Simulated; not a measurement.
## Run report: Si16N, geometry relaxation (part 1 of 5)

The run: geometry relaxation of Si16N (slab, 17 atoms in the cell). Method and program: DFT PBE, scalar-relativistic, plane waves, PAW, PAW set soft_1, spin-polarised.

The structure derives from a Materials Project entry. The input holds or restrains some coordinates. Forces given for the steps count only the free coordinates. Figures and captions count atoms from 1; the log counts them from 0 in places.

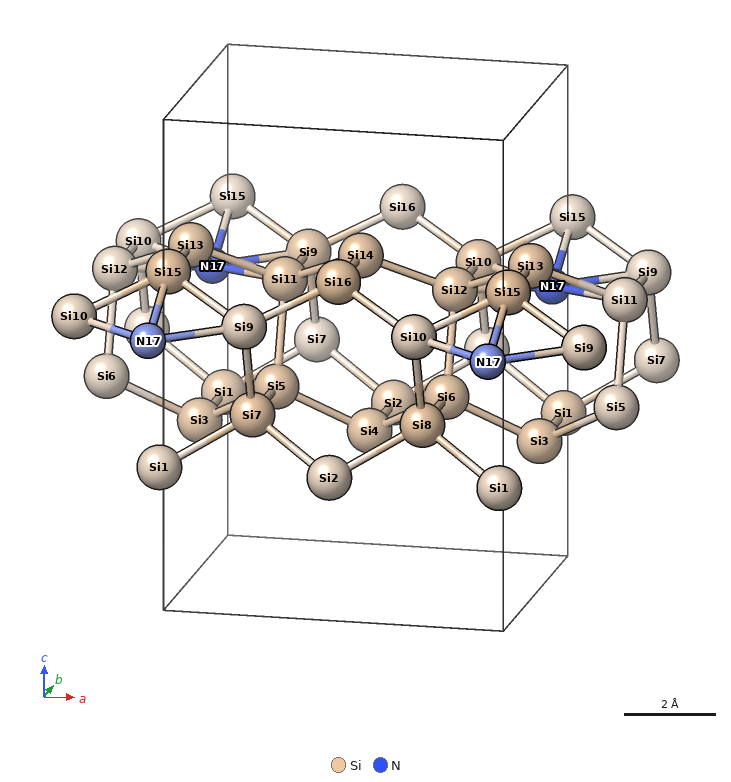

The input geometry (ball-and-stick view of the cell of the calculation, with the vacuum cut short, seen slightly off an axis; neighbours outside the cell are drawn fainter; atoms are numbered from 1 in the order of the input). An atom can appear more than once, as a periodic image. Near neighbours in the periodic cell (some may lie outside the picture): Si has 3 Si at 2.24 to 2.38 Å; Si has 4 Si at 2.36 to 2.38 Å; Si has 1 N at 2.23 to 2.29 Å and 4 Si at 2.31 to 2.38 Å; Si has 1 N at 2.26 to 2.36 Å and 3 Si at 2.24 to 2.31 Å; N has 6 Si at 2.23 to 2.36 Å.

## Input file
```yaml
crystal:
  lattice:
    - [7.7021644573, 0.0, 0.0]
    - [0.0, 6.3646810416, 0.0]
    - [0.0, 0.0, 19.7525435307]
  atoms:
    - { symbol: Si, position: [0.0, 0.9370679285, 0.2025055656] }
    - { symbol: Si, position: [0.5, 0.9370679285, 0.2025055656] }
    - { symbol: Si, position: [0.0, 0.5629320715, 0.2025055656] }
    - { symbol: Si, position: [0.5, 0.5629320715, 0.2025055656] }
    - { symbol: Si, position: [0.25, 0.4370679285, 0.2587875163] }
    - { symbol: Si, position: [0.75, 0.4370679285, 0.2587875163] }
    - { symbol: Si, position: [0.25, 0.0629320715, 0.2587875163] }
    - { symbol: Si, position: [0.75, 0.0629320715, 0.2587875163] }
    - { symbol: Si, position: [0.25, 0.9333044702, 0.3720589481] }
    - { symbol: Si, position: [0.75, 0.9333044702, 0.3720589481] }
    - { symbol: Si, position: [0.25, 0.5666955298, 0.3720589481] }
    - { symbol: Si, position: [0.75, 0.5666955298, 0.3720589481] }
    - { symbol: Si, position: [0.0, 0.4259907582, 0.4177964989] }
    - { symbol: Si, position: [0.5, 0.4259907582, 0.4177964989] }
    - { symbol: Si, position: [0.0, 0.0740092418, 0.4177964989] }
    - { symbol: Si, position: [0.5, 0.0740092418, 0.4177964989] }
    - { symbol: "N", position: [0.0, 0.7593240915, 0.3649260482], spin: 3.0 }
basis:
  ecutwfc: 420
kpoints:
  mp_grid: { grid: [4, 4, 1] }
hamiltonian:
  xc: pbe
  pseudopotentials: { kind: paw, paw: { folder: soft_1 } }
scf:
  occupations: { method: gaussian, width: 0.05 }
output:
  forces: true
  eigenvalues: true
  populations: true
  write_density: true
  write_potential: true
  elf: true
  volumetric_format: npy
magnetization:
  spin_polarized: true
relax:
  adjacent_minimum: "off"
  f_tol: 0.025
  max_steps: 16
  constraints:
    - { sites: [0, 1, 2, 3, 4, 5, 6, 7, 8, 9, 10, 11, 12, 13, 14, 15] }
    - { sites: [16], fix: xy }
efield:
  axis: 3
  dipole_correction: true
  ramp_width: 0.04
```

Run on 4 threads of Intel Xeon (Sapphire Rapids), 32 GiB of memory available, shared host.

Run as:
```bash
dft run input.yaml --threads 4 --pin off --max-ram 12288MiB --backend cpu --events-out ev --progress --plain --runs-dir out
```

## Output
```
Engine: dft, x86_64-unknown-linux-gnu
Pseudopotentials: kind: paw
Pseudopotential: Si, paw, valence charge 4, recommended cutoff 420 eV (normal), [file]
Pseudopotential: N, paw, valence charge 5, recommended cutoff 420 eV (normal), [file]
Functional definition: PBE
  parameter kappa = 0.804
  parameter beta = 0.06672455060314922
  exchange = pbe_x(kappa = kappa, mu = beta*pi^2/3)
  correlation = pbe_c(beta = beta)
Crystal: 17 atoms, lattice volume = 968.306 Å³
Basis set: ecut = 420 eV, 18943 PW (Γ), exchange–correlation on 108×90×270 points (8 copies of the dense FFT grid, shifted against one another)
Bands: 53, of which v1, the nominal top of the filled ones, is band 35 counted from 1 (34 counted from 0)
Symmetry: 2 space group operations
k-points: 9 of 16 (time reversal used)
Non-local potential: Si, projectors of the file, l = 0: 2, l = 1: 2, l = 2: 1
Non-local potential: N, projectors of the file, l = 0: 2, l = 1: 2, l = 2: 1
PAW form: soft (Blöchl's): semilocal exchange-correlation on the pseudo side does not see the compensation charge
PAW one-centre angular grid: Si, 110 points (default); XC on 64 Gauss nodes
PAW one-centre angular grid: N, 110 points (default); XC on 64 Gauss nodes
Initial density: superposition of atomic densities (neutral atoms: chi_scale 0, normalization atom)
Starting moments: Σ|m| = 3 μB on 1 of 17 sites
Initial wavefunctions: pseudopotential atomic-orbital guess
Functional: x = pbe(κ = 0.804, μ = 0.2195149727645171), c = pbe(β = 0.06672455060314922)
```

Run time: the PBE relaxation behind this (17 atoms in its input) needed 8.9 min (wall time) on 4 threads of Intel Xeon Platinum 8488C (Sapphire Rapids). The machine was shared, so the time is rough. The program was a development build.
